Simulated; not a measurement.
The input:

```
crystal:
  lattice:
    - [5.6574267962, 0.0, 0.0]
    - [-2.8287133981, 4.8994753256, 0.0]
    - [0.0, 0.0, 25.582387045]
  atoms:
    - { symbol: F, position: [0.1666666667, 0.3333333333, 0.3127151499] }
    - { symbol: F, position: [0.1666666667, 0.8333333333, 0.3127151499] }
    - { symbol: F, position: [0.6666666667, 0.3333333333, 0.3127151499] }
    - { symbol: F, position: [0.6666666667, 0.8333333333, 0.3127151499] }
    - { symbol: Li, position: [0.3333333333, 0.1666666667, 0.3578562623] }
    - { symbol: Li, position: [0.3333333333, 0.6666666667, 0.3578562623] }
    - { symbol: Li, position: [0.8333333333, 0.1666666667, 0.3578562623] }
    - { symbol: Li, position: [0.8333333333, 0.6666666667, 0.3578562623] }
    - { symbol: F, position: [0.5, 0.5, 0.4029973747] }
    - { symbol: F, position: [0.5, 0.0, 0.4029973747] }
    - { symbol: F, position: [0.0, 0.5, 0.4029973747] }
    - { symbol: F, position: [0.0, 0.0, 0.4029973747] }
    - { symbol: Li, position: [0.6673037438, 0.3337851302, 0.4397827888] }
    - { symbol: Li, position: [0.6670152336, 0.8328399993, 0.4394865375] }
    - { symbol: Li, position: [0.1662540529, 0.3338840917, 0.4388043903] }
    - { symbol: Li, position: [0.1661920436, 0.83255378, 0.4394549113] }
    - { symbol: F, position: [0.8357041891, 0.6678656083, 0.486790639] }
    - { symbol: F, position: [0.8335246501, 0.1679668946, 0.5003246389] }
    - { symbol: F, position: [0.3369763862, 0.6706833502, 0.500783106] }
    - { symbol: F, position: [0.3399861104, 0.166247494, 0.5013751186] }
    - { symbol: Li, position: [-0.0048209367, 0.5089850884, 0.5289876372] }
    - { symbol: Li, position: [-0.003657778, -0.011183271, 0.5275481537] }
    - { symbol: Li, position: [0.5172481197, 0.5090757662, 0.5283871421] }
    - { symbol: Li, position: [0.5055216268, -0.0015049175, 0.5438937153] }
    - { symbol: C, position: [0.5111797134, 0.0082626076, 0.6346581976] }
    - { symbol: I, position: [0.836781922, -0.3187684131, 0.6104945424] }
    - { symbol: H, position: [0.7183025021, 0.1244555875, 0.649874052] }
    - { symbol: H, position: [0.3998985968, 0.1198483722, 0.6345917689] }
    - { symbol: H, position: [0.3952375606, -0.1986203991, 0.6500025335] }
basis:
  ecutwfc: 420
kpoints:
  mp_grid: { grid: [3, 3, 1] }
hamiltonian:
  xc: pbe
  dispersion: d3bj
scf:
  occupations: { method: gaussian, width: 0.05 }
output:
  forces: true
  eigenvalues: true
  write_density: true
  volumetric_format: npy
efield:
  axis: 3
  dipole_correction: true
  ramp_width: 0.04
```

Launched with:
```bash
dft run input.yaml --threads 2 --pin off --max-ram 6144MiB --backend cpu --events-out ev --progress --plain --runs-dir out
```

What does the potential across the slab give for the work function?

The work function is 5.30 eV at the right face and 11.07 eV at the left. The vacuum level is 5.77 eV higher at the left than at the right, so the slab carries a dipole along its normal; the ramp in the vacuum, at or near the edge of the plot, is the dipole correction that keeps each side flat. The outermost atoms are 8.6 Å apart, which leaves 17.0 Å of vacuum in a cell 25.6 Å high.

The atoms aren't at rest in this cell (largest force 2.2 eV/Å), so the relaxed material can differ.

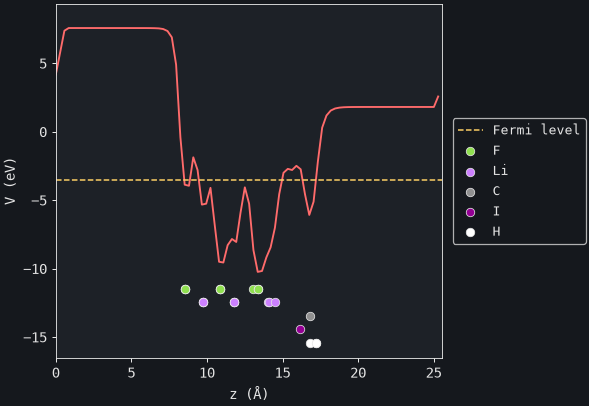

Plane-averaged electrostatic potential energy of an electron across the slab; circles at the bottom mark the heights of the atoms.

Cost: the PBE+D3(BJ) single point behind this (29 atoms in its input) took 38 s on 2 threads of Arm Neoverse V1, with a peak memory of 1.2 GiB. The host was shared, so the time is rough. The program was a development build.
